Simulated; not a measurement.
# ZrS: a line through an energy map, part 2 of 2

Aim: follow the energy of ZrS (Fm-3m, No. 225; 2 atoms in the cell) along one coordinate, amplitude of mode 5 (240 cm⁻¹), with the other held at amplitude of mode 4 (240 cm⁻¹) = −0.144 Å.

DFT PBE, scalar-relativistic, plane waves, PAW. Earlier steps stand in the parts before.

### Step 8. Point (−0.144 Å, −0.036 Å)

The COD entry's cell or inner coordinates are ideal or old and differ from later refinements, so a difference from it is no clean test against experiment.

The input, input.yaml:

```yaml
crystal:
  lattice:
    - [0.0, 2.6142601006, 2.6142601006]
    - [2.6142601006, 0.0, 2.6142601006]
    - [2.6142601006, 2.6142601006, 0.0]
  atoms:
    - { symbol: Zr, position: [-0.0072594569, 0.0072594569, 0.0120990949] }
    - { symbol: S, position: [0.5206559401, 0.4793440599, 0.4655734332] }
basis:
  ecutwfc: 420
kpoints:
  mp_grid: { grid: [14, 14, 14] }
hamiltonian:
  xc: pbe
scf:
  occupations: { method: gaussian, width: 0.15 }
output:
  forces: true
  stress: true
  eigenvalues: true
  write_density: true
  write_potential: true
  elf: true
  volumetric_format: npy
```

Command:

```console
$ dft run input.yaml --threads 1 --pin off --max-ram 2048MiB --backend cpu --events-out ev --progress --plain --runs-dir out
```

Output:

```text
Warning: RAYON_NUM_THREADS=1 ignored (pool sized by the plan → 1); use --threads N
Engine: dft, x86_64-unknown-linux-gnu
Pseudopotentials: kind: paw
Pseudopotential: Zr, paw, valence charge 12, recommended cutoff 420 eV (normal), Zr.paw
Pseudopotential: S, paw, valence charge 6, recommended cutoff 420 eV (normal), S.paw
Functional definition: PBE
  parameter kappa = 0.804
  parameter beta = 0.06672455060314922
  exchange = pbe_x(kappa = kappa, mu = beta*pi^2/3)
  correlation = pbe_c(beta = beta)
Crystal: 2 atoms, lattice volume = 35.734 Å³
Basis set: ecut = 420 eV, 725 PW (Γ), exchange–correlation on 50×50×50 points (8 copies of the dense FFT grid, shifted against one another)
Bands: 13, of which v1, the nominal top of the filled ones, is band 9 counted from 1 (8 counted from 0)
Symmetry: 2 space group operations
Space group: Cm (ITA 8), of the structure as read, at distance tolerance 3.3e-5 Å
k-points: 744 of 2744 (time reversal used)
Non-local potential: Zr, projectors of the file, l = 0: 3, l = 1: 2, l = 2: 2, l = 3: 2
Non-local potential: S, projectors of the file, l = 0: 2, l = 1: 2, l = 2: 2
PAW form: soft (Blöchl's): semilocal exchange-correlation on the pseudo side does not see the compensation charge
PAW one-centre angular grid: Zr, 590 points (default); XC on 64 Gauss nodes
PAW one-centre angular grid: S, 110 points (default); XC on 64 Gauss nodes
Initial density: superposition of atomic densities (neutral atoms: chi_scale 0, normalization atom), corrected by the library's trained network
Initial wavefunctions: pseudopotential atomic-orbital guess
Functional: x = pbe(κ = 0.804, μ = 0.2195149727645171), c = pbe(β = 0.06672455060314922)
SCF iter   1: F=—  HF=-5088.578370 eV  |F-HF|=—  |Δ(HF+E_count)|=         —  Δρ=2.13e-3  dr2=9.76e-4  ethr=1.77e-3  ⟨swp⟩=5.6  Hψ=121960  notcnv=0
automatic band count: the SCF goes on with 17 bands, as 13 were too few: the levels above may hold too much charge
preconditioner: auto → Kerker (q_TF=auto, 2.434 Å⁻¹)  [metal: Δε(μ)=0.004 eV  Ē_g=11.565 eV  σ=0.150 eV  W_gap=0.02  n_scr=14 (ndim 8)  ℏωp=19.6 eV  f_vac=0.000  D(μ)=1.47/eV (n_scr^D=14)]
SCF iter   2: F=—  HF=-5088.576206 eV  |F-HF|=—  |Δ(HF+E_count)|=   2.16e-3  Δρ=1.31e-3  dr2=5.86e-4  ethr=5.42e-6  ⟨swp⟩=2.3  Hψ=23077  notcnv=0
SCF iter   3: F=—  HF=-5088.576238 eV  |F-HF|=—  |Δ(HF+E_count)|=   3.26e-5  Δρ=3.93e-4  dr2=3.95e-5  ethr=3.26e-6  ⟨swp⟩=2.5  Hψ=15197  notcnv=0
SCF iter   4: F=—  HF=-5088.576241 eV  |F-HF|=—  |Δ(HF+E_count)|=   3.16e-6  Δρ=1.33e-4  dr2=4.26e-6  ethr=2.20e-7  ⟨swp⟩=2.0  Hψ=14108  notcnv=0
SCF iter   5: F=—  HF=-5088.576242 eV  |F-HF|=—  |Δ(HF+E_count)|=   2.22e-7  Δρ=3.23e-5  dr2=2.88e-7  ethr=2.37e-8  ⟨swp⟩=1.1  Hψ=11373  notcnv=0
SCF iter   6: F=-5088.576242 eV  HF=-5088.576242 eV  |F-HF|=3.36e-9  |Δ(HF+E_count)|=   3.55e-9  Δρ=5.75e-6  dr2=1.06e-8  ethr=5.56e-10  ⟨swp⟩=10.9  Hψ=72267  notcnv=0
SCF 1 converged in 6 iterations: F = -5088.576242 eV  dr2 = 1.06e-8
SCF converged after 6 iterations
Free energy (F): -5088.576242 eV
Harris-Foulkes:  -5088.576242 eV  (|F-HF|=3.36e-9)
Internal energy: -5088.559617 eV  (E = F + TS)
E sigma→0 (E₀):  -5088.567929 eV
Entropy (-TS):   -0.016625 eV (-8.312 meV/atom)
Fermi energy:    14.754977 eV
--- Per-component energies (eV) ---
  E_band       = -69.042386
  E_kinetic    = 445.860299
  E_local      = -697.394285  (includes V_loc(G=0)·N_el)
  E_nonlocal   = 107.856468
  E_hartree    = 220.999509
  E_xc         = -261.358876
  E_vxc        = -282.004944  (∫ρ·V_xc dr)
  E_paw        = -3554.488123  (= ΣΔE_a)
  E_vpaw       = -85.357384  (= ΣTr[D̂ρ^β])
  E_aug_tail   = 0.000027  (compensation charges beyond the density's cutoff)
  E_ewald      = -1350.034636
  E_smearing   = -0.016625  (= −TS)
  E_closure    = -0.000000  (closes the sum)
  Σ components = -5088.576242   (vs F -5088.576242, Δ=0.00e0)
--- Forces (eV/Å), atoms counted from 1 ---
  atom   1  Zr    -1.22821579    -0.23250269     0.00000000
  atom   2  S      1.22821179     0.23250036     0.00000000
  max |Σ_I F_I| component: 4.00e-6 eV/Å
--- Stress (GPa, compression-positive) ---
        8.229458      -0.529319       0.000000
       -0.529319      -0.082412       0.000000
        0.000000       0.000000      -0.601411
  P = ⅓ Tr σ = 2.5152 GPa (25.152 kbar)
--- Band table (eV; the first three rows and the last of 744) ---
  k-point 0: bands = ["-35.1316", "-13.1368", "-13.1026", "-13.1015", "-1.1016", "10.8923", "10.9522", "10.9576", "13.4717", "13.7717", "13.8050", "14.2044", "14.6626", "16.7074", "21.7762", "26.9609", "26.9770"]
  k-point 1: bands = ["-35.1303", "-13.1467", "-13.1128", "-13.1036", "-1.0360", "10.4660", "10.7595", "10.8987", "13.5262", "13.7181", "13.8181", "14.6548", "15.0192", "17.0204", "21.9911", "26.5037", "26.7165"]
  k-point 2: bands = ["-35.1264", "-13.1903", "-13.1260", "-13.1082", "-0.8481", "9.7348", "10.3160", "10.4555", "13.7298", "13.8643", "13.9900", "15.5317", "15.8050", "17.8025", "22.5044", "25.5633", "25.9537"]
  k-point 743: bands = ["-35.0952", "-13.3856", "-13.2541", "-13.2142", "-0.2397", "8.5099", "9.7703", "10.2554", "11.9500", "15.4734", "17.1899", "17.2186", "17.7072", "18.0293", "23.3563", "25.7312", "26.0853"]
```

Run time: 49 s. Hardware: 1 thread of AMD EPYC 7R43 (Zen 3), shared host; peak memory 0.81 GiB.

Axes a, b and c in the maps are those of this run's conventional cell (a, b, c = 5.229, 5.229, 3.697 Å).

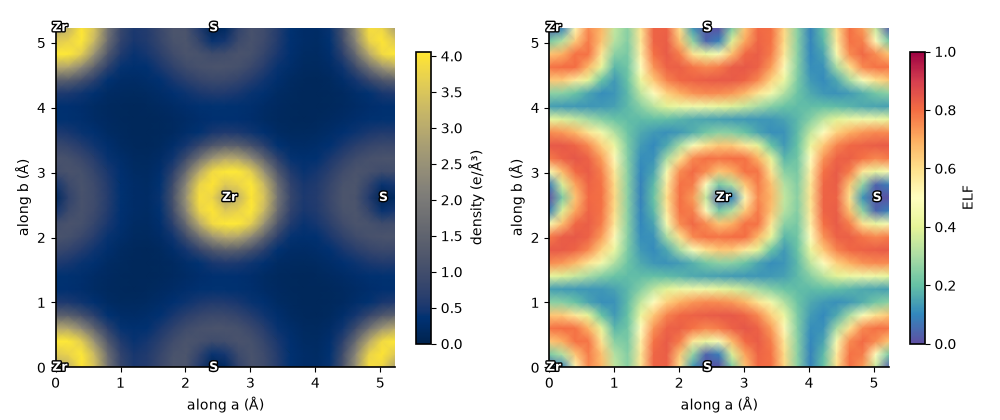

Density (left) and ELF (right) in a lattice plane of the grid's cell (edges 5.23 and 5.23 Å, at 0.005 of the third edge), which holds Zr and S. Only atoms in the plane are labelled. Both are smooth fields of the valence electrons: close to the nuclei they are not physical.

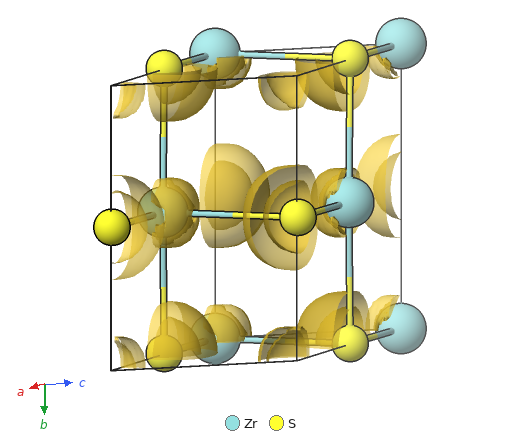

Surface of ELF = 0.79, drawn in one cell.

The highest ELF values outside the cores: 0.85 in the shell around S, 0.8 Å from S.

Energy on the map's scale: 114 meV.

### Step 9. Point (−0.144 Å, 0.000 Å)

The input, input.yaml:

```yaml
crystal:
  lattice:
    - [0.0, 2.6142601006, 2.6142601006]
    - [2.6142601006, 0.0, 2.6142601006]
    - [2.6142601006, 2.6142601006, 0.0]
  atoms:
    - { symbol: Zr, position: [-0.0096792759, 0.0096792759, 0.0096792759] }
    - { symbol: S, position: [0.5275412534, 0.4724587466, 0.4724587466] }
basis:
  ecutwfc: 420
kpoints:
  mp_grid: { grid: [14, 14, 14] }
hamiltonian:
  xc: pbe
scf:
  occupations: { method: gaussian, width: 0.15 }
output:
  forces: true
  stress: true
  eigenvalues: true
```

Command:

```console
$ dft run input.yaml --threads 1 --pin off --max-ram 2048MiB --backend cpu --events-out ev --progress --plain --runs-dir out
```

Output:

```text
Warning: RAYON_NUM_THREADS=1 ignored (pool sized by the plan → 1); use --threads N
[... 9 set-up lines as earlier in the session ...]
Crystal: 2 atoms, lattice volume = 35.734 Å³
Basis set: ecut = 420 eV, 725 PW (Γ), exchange–correlation on 50×50×50 points (8 copies of the dense FFT grid, shifted against one another)
Bands: 13, of which v1, the nominal top of the filled ones, is band 9 counted from 1 (8 counted from 0)
Symmetry: 8 space group operations
Space group: I4mm (ITA 107), of the structure as read, at distance tolerance 3.3e-5 Å
k-points: 244 of 2744 (time reversal used)
[... 8 set-up lines as earlier in the session ...]
SCF iter   1: F=—  HF=-5088.583944 eV  |F-HF|=—  |Δ(HF+E_count)|=         —  Δρ=2.13e-3  dr2=9.59e-4  ethr=1.77e-3  ⟨swp⟩=5.5  Hψ=39895  notcnv=0
automatic band count: the SCF goes on with 17 bands, as 13 were too few: the levels above may hold too much charge
preconditioner: auto → Kerker (q_TF=auto, 2.434 Å⁻¹)  [metal: Δε(μ)=0.012 eV  Ē_g=11.572 eV  σ=0.150 eV  W_gap=0.05  n_scr=14 (ndim 8)  ℏωp=19.6 eV  f_vac=0.000  D(μ)=1.52/eV (n_scr^D=14)]
SCF iter   2: F=—  HF=-5088.581755 eV  |F-HF|=—  |Δ(HF+E_count)|=   2.19e-3  Δρ=1.31e-3  dr2=5.85e-4  ethr=5.33e-6  ⟨swp⟩=2.2  Hψ=7542  notcnv=0
SCF iter   3: F=—  HF=-5088.581784 eV  |F-HF|=—  |Δ(HF+E_count)|=   2.96e-5  Δρ=4.22e-4  dr2=5.13e-5  ethr=3.25e-6  ⟨swp⟩=2.6  Hψ=5180  notcnv=0
SCF iter   4: F=—  HF=-5088.581784 eV  |F-HF|=—  |Δ(HF+E_count)|=   4.72e-7  Δρ=1.17e-4  dr2=3.50e-6  ethr=2.85e-7  ⟨swp⟩=2.4  Hψ=4723  notcnv=0
SCF iter   5: F=—  HF=-5088.581784 eV  |F-HF|=—  |Δ(HF+E_count)|=   3.25e-7  Δρ=3.12e-5  dr2=2.66e-7  ethr=1.94e-8  ⟨swp⟩=1.0  Hψ=3536  notcnv=0
SCF iter   6: F=-5088.581784 eV  HF=-5088.581784 eV  |F-HF|=4.99e-9  |Δ(HF+E_count)|=   2.93e-9  Δρ=6.47e-6  dr2=1.35e-8  ethr=5.56e-10  ⟨swp⟩=7.0  Hψ=17391  notcnv=0
SCF 1 converged in 6 iterations: F = -5088.581784 eV  dr2 = 1.35e-8
SCF converged after 6 iterations
Free energy (F): -5088.581784 eV
Harris-Foulkes:  -5088.581784 eV  (|F-HF|=4.99e-9)
Internal energy: -5088.564654 eV  (E = F + TS)
E sigma→0 (E₀):  -5088.573219 eV
Entropy (-TS):   -0.017130 eV (-8.565 meV/atom)
Fermi energy:    14.759384 eV
--- Per-component energies (eV) ---
  E_band       = -69.045986
  E_kinetic    = 445.816130
  E_local      = -697.089503  (includes V_loc(G=0)·N_el)
  E_nonlocal   = 107.850277
  E_hartree    = 220.860373
  E_xc         = -261.346422
  E_vxc        = -281.988682  (∫ρ·V_xc dr)
  E_paw        = -3554.484566  (= ΣΔE_a)
  E_vpaw       = -85.353253  (= ΣTr[D̂ρ^β])
  E_aug_tail   = 0.000027  (compensation charges beyond the density's cutoff)
  E_ewald      = -1350.170970
  E_smearing   = -0.017130  (= −TS)
  E_closure    = 0.000000  (closes the sum)
  Σ components = -5088.581784   (vs F -5088.581784, Δ=0.00e0)
--- Forces (eV/Å), atoms counted from 1 ---
  atom   1  Zr    -1.23089704    -0.00000000     0.00000000
  atom   2  S      1.23089257    -0.00000000     0.00000000
  max |Σ_I F_I| component: 4.47e-6 eV/Å
--- Stress (GPa, compression-positive) ---
        8.314582       0.000000       0.000000
        0.000000      -0.582138       0.000000
        0.000000       0.000000      -0.582138
  P = ⅓ Tr σ = 2.3834 GPa (23.834 kbar)
--- Band table (eV; the first three rows and the last of 244) ---
  k-point 0: bands = ["-35.1338", "-13.1391", "-13.1030", "-13.1030", "-1.1018", "10.9081", "10.9707", "10.9707", "13.4866", "13.7720", "13.7720", "14.1624", "14.6516", "16.7115", "21.7902", "26.9627", "26.9627"]
  k-point 1: bands = ["-35.1324", "-13.1493", "-13.1134", "-13.1046", "-1.0360", "10.4606", "10.7780", "10.9396", "13.5107", "13.7000", "13.7930", "14.6283", "15.0306", "17.0208", "22.0072", "26.4778", "26.7001"]
  k-point 2: bands = ["-35.1285", "-13.1930", "-13.1268", "-13.1092", "-0.8474", "9.7247", "10.3361", "10.5011", "13.6784", "13.8458", "13.9786", "15.5182", "15.8306", "17.7958", "22.5319", "25.5066", "25.9245"]
  k-point 243: bands = ["-35.0972", "-13.3203", "-13.2818", "-13.2728", "0.0533", "8.6865", "8.6930", "8.8927", "14.3778", "15.5491", "16.6112", "17.2322", "17.3408", "21.4115", "22.5812", "23.2209", "24.5231"]
```

Run time: 12 s. Hardware: 1 thread of AMD EPYC 7R43 (Zen 3), shared host; peak memory 0.48 GiB.

That is 108 meV from the zero.

### Step 10. The line in numbers

This closing draws on all 2 parts.

```
amplitude of mode 5 (240 cm⁻¹), largest displacement (Å)  step  energy (meV)  slope (meV per Å)  pressure (GPa)  largest force on an atom (eV/Å)
                                                  −0.180     –           286              −2372            5.88                             2.16
                                                  −0.144     3           213              −1673            4.58                             1.75
                                                  −0.108     4           163              −1122            3.60                             1.48
                                                  −0.072     7           131               −679            2.91                             1.32
                                                  −0.036     8           114               −314            2.52                             1.25
                                                   0.000     9           108                  0            2.38                             1.23
                                                   0.036     –           114                314            2.52                             1.25
                                                   0.072     –           131                679            2.91                             1.32
                                                   0.108     –           163               1122            3.60                             1.48
                                                   0.144     –           213               1673            4.58                             1.75
                                                   0.180     –           286               2372            5.88                             2.16
```

Energies count from the relaxed high-symmetry cell. Rows without a step come from runs not printed here or follow by symmetry. Slopes come from the forces (and the stress, where the cell changes), not from differences of energies.

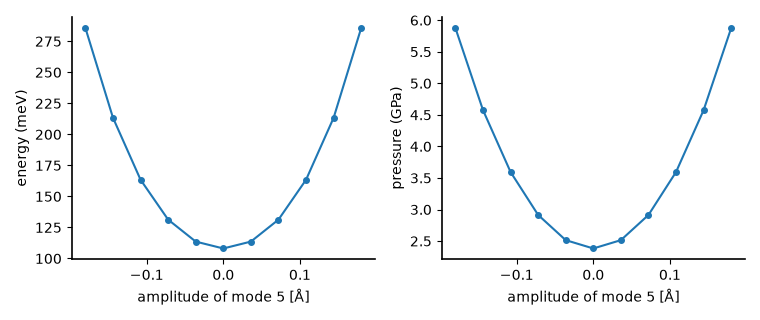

Energy and pressure along the line.

```csv
run,outcome
"step 5, run with spin_polarized many (against step 4)",refused
```

What this shows: The lowest point of the line is at 0.000 Å, 108 meV from the zero. A fit to energies and slopes at the lowest point and its two neighbours puts the minimum at 0.0000 Å, with a curvature of about 8400 meV per Å². The highest point computed, at −0.180 Å, lies 178 meV above the lowest. This is one cut through a surface in two coordinates; the map's lowest point lies off it. A rigid map gives upper bounds: relaxing the other coordinates can only lower a point.
